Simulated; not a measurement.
# Bands by layer and vacuum level of the (001) face of hcp Os (6-atom slab), part 2 of 2

How far below the vacuum do the levels of the (001) face of hcp Os (6-atom slab) lie, and where along the normal do they sit? Spin–orbit coupling is left out of the bands unless a step names it.

DFT, PBEsol, plane-wave PAW, default files, scalar-relativistic.

So far: Set-up; Layer-resolved bands, DOS and potential.

## (2) Layer-resolved bands, DOS and potential (continued)

Regions along c: top from 15.6 to 22.7 Å, middle from 11.2 to 15.6 Å.

States with weight above 0.08 nearest the zero at K of the zone, within the window kept, -8.0 to 1.3 eV (levels that the program groups as degenerate share a row):

```csv
E (eV),"weight, total","weight, top","weight, middle"
-3.59,2.00,0.45,1.11
-3.32,2.00,0.53,0.93
-2.62,1.00,0.47,0.06
-2.59,1.00,0.48,0.05
-2.55,2.00,1.00,0.00
-1.48,1.00,0.34,0.31
-1.46,1.00,0.13,0.74
-0.89,1.00,0.35,0.30
0.39,1.00,0.42,0.17
1.00,2.00,0.99,0.02
```

States with weight above 0.08 nearest the zero at Γ of the zone, within the window kept, -8.0 to 1.3 eV (levels that the program groups as degenerate share a row):

```csv
E (eV),"weight, total","weight, top","weight, middle"
-2.79,1.00,0.39,0.22
-2.71,1.00,0.49,0.02
-2.46,2.00,0.84,0.31
-2.34,2.00,0.57,0.86
-1.89,1.00,0.33,0.35
-1.23,2.00,0.53,0.95
-0.45,2.00,0.81,0.37
-0.18,1.00,0.47,0.07
0.36,1.00,0.40,0.20
0.54,2.00,0.64,0.71
```

States with weight above 0.08 nearest the zero at M of the zone, within the window kept, -8.0 to 1.3 eV (levels that the program groups as degenerate share a row):

| E (eV) | weight, total | weight, top | weight, middle |
| --- | --- | --- | --- |
| -3.04 | 1.00 | 0.38 | 0.24 |
| -2.95 | 1.00 | 0.43 | 0.13 |
| -2.05 | 1.00 | 0.41 | 0.17 |
| -1.92 | 1.00 | 0.21 | 0.58 |
| -1.72 | 1.00 | 0.29 | 0.41 |
| -1.35 | 1.00 | 0.33 | 0.35 |
| -0.86 | 1.00 | 0.34 | 0.33 |
| -0.19 | 1.00 | 0.30 | 0.41 |
| 0.40 | 1.00 | 0.41 | 0.17 |
| 1.03 | 1.00 | 0.38 | 0.24 |

The largest force component on a free atom is 0.048 eV/Å, a little over the usual target of 0.03 eV/Å. At the Fermi level the DOS is 4.05 states/eV a cell, and on the broadened curves Os 5d holds 86 % of the total there.

## (3) Core levels by total-energy differences

System of this step: Os. The cell holds 24 atoms: 24 Os. Cell: a = 5.468 Å, b = 5.468 Å, c = 26.799 Å, α = 90.0°, β = 90.0°, γ = 120.0°. It derives from Os. How the cell was made: stoichiometric; both faces alike. Regions: L1, 4 atoms (4 Os); L2, 4 atoms (4 Os); L3, 4 atoms (4 Os); mid, 4 atoms (4 Os); rest, 8 atoms (8 Os). Vacuum lies along c.

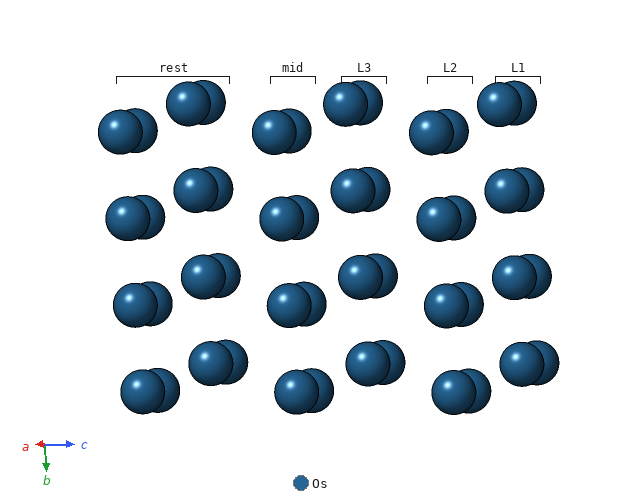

The cell of this step (osmium blue). 1×2×1 cells are drawn.

XPS shifts tell sites apart. Each chosen atom gets a core hole in a self-consistent pass of its own, in a cell repeated 2×2×1 to part the hole from its images.

The input, input.yaml:

```yaml
crystal:
  lattice:
    - [5.4682, 0.0, 0.0]
    - [-2.7341, 4.735600113, 0.0]
    - [0.0, 0.0, 26.79925]
  atoms:
    - { symbol: Os_h, position: [0.3333333333, 0.1666666667, 0.6978230751] }
    - { symbol: Os, position: [0.3333333333, 0.6666666667, 0.6978230751] }
    - { symbol: Os, position: [0.8333333333, 0.1666666667, 0.6978230751] }
    - { symbol: Os, position: [0.8333333333, 0.6666666667, 0.6978230751] }
    - { symbol: Os_h, position: [0.1666666667, 0.3333333333, 0.620537726] }
    - { symbol: Os, position: [0.1666666667, 0.8333333333, 0.620537726] }
    - { symbol: Os, position: [0.6666666667, 0.3333333333, 0.620537726] }
    - { symbol: Os, position: [0.6666666667, 0.8333333333, 0.620537726] }
    - { symbol: Os_h, position: [0.3333333333, 0.1666666667, 0.540296837] }
    - { symbol: Os, position: [0.3333333333, 0.6666666667, 0.540296837] }
    - { symbol: Os, position: [0.8333333333, 0.1666666667, 0.540296837] }
    - { symbol: Os, position: [0.8333333333, 0.6666666667, 0.540296837] }
    - { symbol: Os_h, position: [0.1666666667, 0.3333333333, 0.459703163] }
    - { symbol: Os, position: [0.1666666667, 0.8333333333, 0.459703163] }
    - { symbol: Os, position: [0.6666666667, 0.3333333333, 0.459703163] }
    - { symbol: Os, position: [0.6666666667, 0.8333333333, 0.459703163] }
    - { symbol: Os, position: [0.3333333333, 0.1666666667, 0.379462274] }
    - { symbol: Os, position: [0.3333333333, 0.6666666667, 0.379462274] }
    - { symbol: Os, position: [0.8333333333, 0.1666666667, 0.379462274] }
    - { symbol: Os, position: [0.8333333333, 0.6666666667, 0.379462274] }
    - { symbol: Os, position: [0.1666666667, 0.3333333333, 0.3021769249] }
    - { symbol: Os, position: [0.1666666667, 0.8333333333, 0.3021769249] }
    - { symbol: Os, position: [0.6666666667, 0.3333333333, 0.3021769249] }
    - { symbol: Os, position: [0.6666666667, 0.8333333333, 0.3021769249] }
kpoints:
  mp_grid: { grid: [12, 12, 1] }
scf:
  occupations: { method: fermi_dirac, width: 0.05 }
  n_extra_bands: 8
hamiltonian:
  xc: pbesol
  pseudopotentials: { kind: paw }
output:
  forces: true
  write_potential: true
  volumetric_format: []
  core_levels:
    shells: { Os_h: "4f" }
    counted_from: fermi_level
    add_spin: false
```

Command:

```bash
dft run input.yaml --threads 4 --pin off --max-ram 8192MiB --backend cpu --events-out ev --progress --plain --runs-dir out
```

Numbers of over 12 decimals in the logs are rounded to 6 here.

The program printed:

```text
[...]
Crystal: 24 atoms, lattice volume = 693.972 Å³
Basis set: ecut = 420 eV, 13487 PW (Γ), exchange–correlation on 80×80×360 points (8 copies of the dense FFT grid, shifted against one another)
Bands: 200, of which v1, the nominal top of the filled ones, is band 192 counted from 1 (191 counted from 0)
Symmetry: 2 space group operations
[...]
k-points: 43 of 144 (time reversal used)
[...]
SCF iter   1: F=—  HF=-270014.704168 eV  |F-HF|=—  |Δ(HF+E_count)|=         —  Δρ=8.70e-3  dr2=3.05e0  ethr=1.77e-3  ⟨swp⟩=8.6  Hψ=44364  notcnv=0
[...]
SCF iter   9: F=-270014.655136 eV  HF=-270014.655136 eV  |F-HF|=9.66e-9  |Δ(HF+E_count)|=   2.00e-7  Δρ=6.76e-7  dr2=4.56e-9  ethr=2.60e-11  ⟨swp⟩=11.2  Hψ=68028  notcnv=0
SCF 1 converged in 9 iterations: F = -270014.655136 eV  dr2 = 4.56e-9
[...]
── core hole 1/4: 4f of Os_h 0 ──
── 4f of Os_h 0: 51.177 eV over the cell without the hole, in 11 iterations ──
── core hole 2/4: 4f of Os_h 4 ──
── 4f of Os_h 4: 51.739 eV over the cell without the hole, in 11 iterations ──
── core hole 3/4: 4f of Os_h 8 ──
── 4f of Os_h 8: 51.537 eV over the cell without the hole, in 11 iterations ──
── core hole 4/4: 4f of Os_h 12 ──
── 4f of Os_h 12: 51.537 eV over the cell without the hole, in 11 iterations ──
SCF converged after 9 iterations
Free energy (F): -270014.655136 eV
[...]
Internal energy: -270014.526354 eV  (E = F + TS)
E sigma→0 (E₀):  -270014.590745 eV
Entropy (-TS):   -0.128782 eV (-5.366 meV/atom)
Fermi energy:    9.759421 eV
[...]
--- Forces (eV/Å), atoms counted from 1 ---
  atom   1  Os_h     0.00000106    -0.00000061    -0.05275139
  atom   2  Os      -0.00000013    -0.00000042    -0.05275185
  atom   3  Os       0.00000030     0.00000033    -0.05275185
  atom   4  Os      -0.00000151     0.00000087    -0.05275186
  atom   5  Os_h    -0.00000258     0.00000149     0.03769230
  atom   6  Os       0.00000031    -0.00000130     0.03769237
  atom   7  Os       0.00000128     0.00000038     0.03769237
  atom   8  Os       0.00000110    -0.00000063     0.03769431
  atom   9  Os_h     0.00000033    -0.00000019     0.32663768
  atom  10  Os      -0.00000035    -0.00000047     0.32663692
  atom  11  Os       0.00000023     0.00000054     0.32663692
  atom  12  Os       0.00000053    -0.00000031     0.32663691
  atom  13  Os_h    -0.00000077     0.00000044    -0.32663691
  atom  14  Os      -0.00000012    -0.00000030    -0.32663695
  atom  15  Os       0.00000020     0.00000025    -0.32663695
  atom  16  Os      -0.00000007     0.00000004    -0.32663774
  atom  17  Os       0.00000097    -0.00000056    -0.03769417
  atom  18  Os      -0.00000194    -0.00000151    -0.03769234
  atom  19  Os       0.00000034     0.00000244    -0.03769234
  atom  20  Os       0.00000054    -0.00000031    -0.03769229
  atom  21  Os      -0.00000083     0.00000048     0.05275181
  atom  22  Os       0.00000046     0.00000088     0.05275180
  atom  23  Os      -0.00000053    -0.00000084     0.05275180
  atom  24  Os       0.00000118    -0.00000068     0.05275135
  max |Σ_I F_I| component: 9.47e-8 eV/Å
--- Band table (eV; the first three rows and the last of 43) ---
  k-point 0: bands = [... 188 lower, 10.2963, 10.2963, 10.7869, 10.7869, 10.7869, 11.0379, 11.0379, 11.0379, ... 4 higher]
  k-point 1: bands = [... 188 lower, 10.2777, 10.3339, 10.4547, 10.4547, 10.5439, 10.9857, 10.9893, 10.9893, ... 4 higher]
  k-point 2: bands = [... 188 lower, 9.7878, 9.7878, 9.8846, 10.2283, 10.4249, 10.7925, 10.7925, 10.8054, ... 4 higher]
  k-point 42: bands = [... 188 lower, 9.0841, 9.0841, 9.3964, 9.3964, 9.5031, 9.5031, 9.7895, 9.7895, ... 4 higher]
--- Core levels from the Fermi level (as output.core_levels.counted_from types it; a hole's nearest image at 5.5 Å) ---
  the holes have no spin, as output.core_levels.add_spin types it
  atom         alike  shell      binding/eV   shift/eV difference/eV images/eV   SCF
  Os_h 0           1     4f          51.177     +0.000        51.177         –    11
  Os_h 4           1     4f          51.739     +0.562        51.739         –    11
  Os_h 8           1     4f          51.537     +0.360        51.537         –    11
  Os_h 12          1     4f          51.537     +0.360        51.537         –    11
  the dataset of Os_h with a 4f hole: scattering error 0.011 eV; free atom: scalar-relativistic, large and small components
  the two lines of Os_h's 4f: 4f5/2 +1.529 eV and 4f7/2 -1.147 eV off its levels, 3 : 4 in strength
```

Elapsed: 15 min, on 4 threads of Intel Xeon at 2.80GHz (Skylake/Cascade Lake), shared host; peak memory 5.9 GiB.

This step gave:

```
free energy               : -270014.6551 eV
energy at zero smearing   : -270014.5907 eV
smearing term TS          : 0.1288 eV
Fermi energy              : 9.759 eV
symmetry operations       : 2
work function, upper face : 5.434 eV
work function, lower face : 5.434 eV
```

Levels are total-energy differences with one electron taken from the core. The electron goes to the Fermi level, so the difference is a binding energy from E_F. The hole's nearest image is 5.5 Å away, and the holes carry no spin, so absolute levels are rough.

| atom | region | shell | level (eV) | shift (eV) | j lines (eV) | doubts |
| --- | --- | --- | --- | --- | --- | --- |
| Os1 | layer 1 | 4f | 51.18 | -0.36 | 52.71 / 50.03 | - |
| Os5 | layer 2 | 4f | 51.74 | +0.20 | 53.27 / 50.59 | - |
| Os9 | layer 3 | 4f | 51.54 | +0.00 | 53.07 / 50.39 | - |
| Os13 | middle | 4f | 51.54 | +0.00 | 53.07 / 50.39 | - |

Levels of p, d and f shells are means over their two j lines, weighted by degeneracy; the splitting comes from the atom's own solve. Shifts count from the last listed atom of each element.

The Os 4f lines of the listed atoms alone (other atoms of the cell aren't counted), as Gaussians 0.8 eV wide, no depth weighting. Intensity against Os 4f level; read off at these points:

| Os 4f level (eV) | intensity (%) |
| --- | --- |
| 48.750 | 0.0250 |
| 49.000 | 0.310 |
| 49.250 | 2.33 |
| 49.500 | 10.8 |
| 49.750 | 32.2 |
| 50.000 | 66.0 |
| 50.250 | 95.3 |
| 50.383 | 100.0 |
| 50.500 | 95.1 |
| 50.750 | 62.9 |
| 51.000 | 26.5 |
| 51.250 | 6.93 |
| 51.500 | 1.15 |
| 51.750 | 0.556 |
| 52.000 | 2.89 |
| 52.250 | 11.7 |
| 52.500 | 31.0 |
| 52.750 | 57.2 |
| 53.000 | 74.4 |
| 53.045 | 75.0 |
| 53.250 | 66.0 |
| 53.500 | 38.3 |
| 53.750 | 14.0 |
| 54.000 | 3.18 |
| 54.250 | 0.440 |
| 54.500 | 0.0368 |
| 54.750 | 0.00184 |

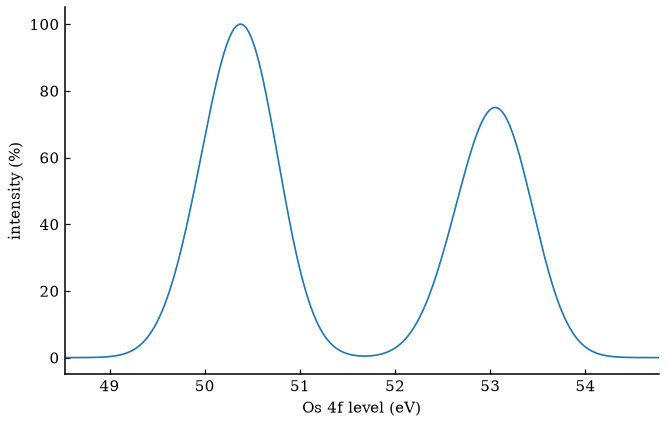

Intensity against Os 4f level.

## (4) Results

```json
{
  "work function": "5.44 eV",
  "states held at the top": "1.00 eV at K (49 % on each face); -2.55 eV at K (50 % on each face); -2.59 eV at K (48 % on each face); -2.62 eV at K (47 % on each face)",
  "Os 5d centre of the filled part above −10 eV, from the plotted curve, layer 1": "-3.19 eV",
  "Os 5d centre of the filled part above −10 eV, from the plotted curve, layer 3": "-3.86 eV",
  "Os 5d centre of the filled part above −10 eV, from the plotted curve, middle": "-3.86 eV",
  "Os core shifts among the listed atoms, from the last listed one": "-0.36 to +0.20 eV"
}
```

**Reading.** The Fermi level of the (001) face of hcp Os (6-atom slab) lies 5.44 eV below the vacuum. 5 levels of weight over 0.3 between −3.0 and 1.3 eV at the labelled points keep to the outer layers (over 36 % in the top region, under 6 % in the middle), as surface states do (in so thin a slab a quantum-well level with a node in the middle can look the same); of these the nearest to the zero is at 1.00 eV (K), an empty state that only inverse or two-photon photoemission would see. Core shifts: Os -0.36 to +0.20 eV. Among the sites run, the most bound Os 4f level is that of Os5 (layer 2), bonded to 12 Os; the least bound, 0.56 eV shallower, that of Os1 (layer 1), bonded to 9 Os. At 21.2 eV the valence spectrum has its highest listed peaks within 10.8 eV at 2.5 eV (Os 5d), 4.8 eV (Os 5d) and 6.3 eV (Os 5d). At 1486.7 eV the valence spectrum has its highest listed peaks within 12.2 eV at 2.5 eV (Os 5d), 4.8 eV (Os 5d) and 6.3 eV (Os 5d). The shell named is the one with most of the intensity, cross sections included, not always the one with most states there. Small or evenly spaced maxima in the DOS and spectra can be ripples of the k-mesh or the slab's few quantum-well levels. Spin–orbit coupling is left out, which matters for the heavy atoms here. The slab's own atoms span 10.6 Å, so bulk bands appear as a few quantum-well levels, and states of the two faces can mix.

[Logs are printed without paths, hosts, clocks, repeated set-up lines and the standing remarks that a program may print on its own settings, such as how far it seeks lower states.]

[Hosts, paths, dates, database ids (printed as entryN), source tags and the programs' standing remarks are cut or masked in the printed files.]

[Maps of the electrostatic potential energy from the program leave out the sawtooth potential of an applied field or a dipole correction, so their vacuum need not be flat; work functions include it.]
